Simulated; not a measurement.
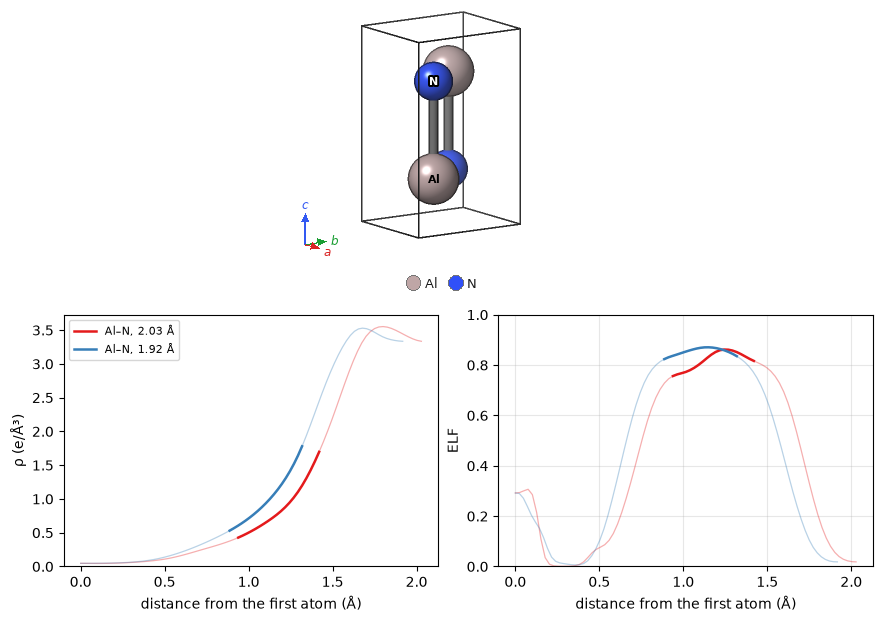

Figure. AlN. Valence charge density (pseudo) and electron localisation function along straight lines between neighbouring atoms. Thin, pale parts lie inside the atomic spheres. The structure is drawn too.

Space group P6₃/mmc; a structure from a database of computed crystals, not necessarily the ambient phase; PAW files of the earlier set (soft_1).

The calculation used DFT PBEsol, scalar-relativistic, plane waves, PAW.

In a PAW calculation such maps are meaningful between the atoms, not at the nuclei.

What can be read from the curves?

Answer. Al–N (2.03 Å): ρ at the midpoint is about 0.52 e/Å³; the ELF peaks at about 0.85 in the valence shell of N, 0.8 Å from its nucleus, and is about 0.75 at the midpoint.
Al–N (1.92 Å): ρ at the midpoint is about 0.64 e/Å³; the ELF peaks at about 0.85 in the valence shell of N, 0.8 Å from its nucleus, and is about 0.85 at the midpoint.

The PBEsol single point behind this (4 atoms in its input) took 0.8 s on one thread of AMD EPYC 9R45 (Zen 5), with a peak memory of 0.37 GiB. The host was shared with other jobs. The program was a development build.
